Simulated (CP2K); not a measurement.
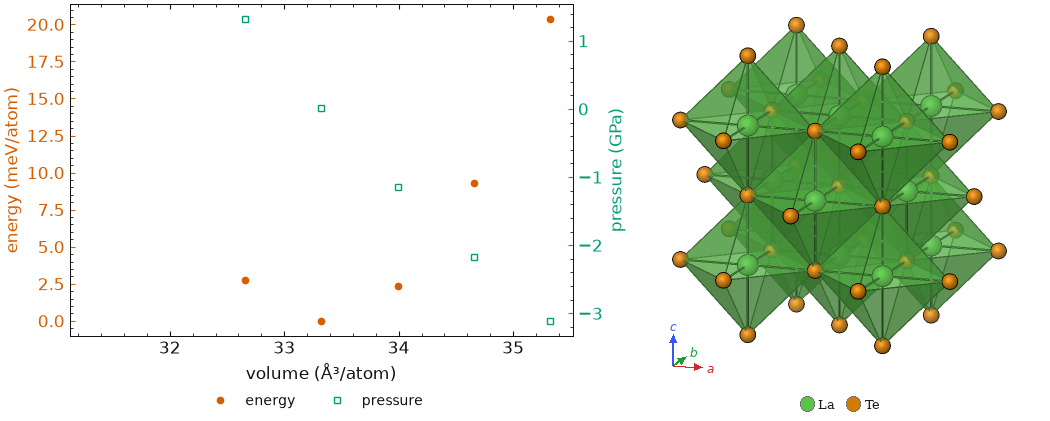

The plot gives the computed energy and pressure against volume for LaTe, space group Fm-3m (No. 225). The conventional cell is drawn beside the plot.

Cell as given: a = 4.551 Å, b = 4.551 Å, c = 4.551 Å, α = 60.00°, β = 60.00°, γ = 60.00°; 2 atoms.

Method: DFT in Gaussian orbitals with a plane-wave density, no spin polarisation; energies at scaled volumes of the given cell, shape and fractions fixed, counted from the fit's minimum, third-order Birch-Murnaghan fit (CP2K 2026.2). Level: PBEsol.

- k mesh: 7×7×7
- occupations: Fermi–Dirac
- smearing width: 0.05 eV
- potentials: GTH PBE with UZH TZVP basis
- density cutoff: 6123 eV
- program settings: ngrids 4, basis sets La TZVP-MOLOPT-SR-GTH-q11, basis sets Te TZVP-MOLOPT-PBE-GTH-q6, cutoff ry 450 Ry, rel cutoff ry 60 Ry

The points at volume 31.32 Å³/atom and 31.99 Å³/atom are left out of the plot. What values does the calculation give there?

```
volume (Å³/atom)  energy (meV/atom)  pressure (GPa)
           31.32              26.05            4.39
           31.99              11.21            2.77
```

The PBEsol equation of state behind this (2 atoms in its input) took 6.8 min of wall time on one thread of AMD EPYC 9R45 (Zen 5). The host was shared with other jobs.
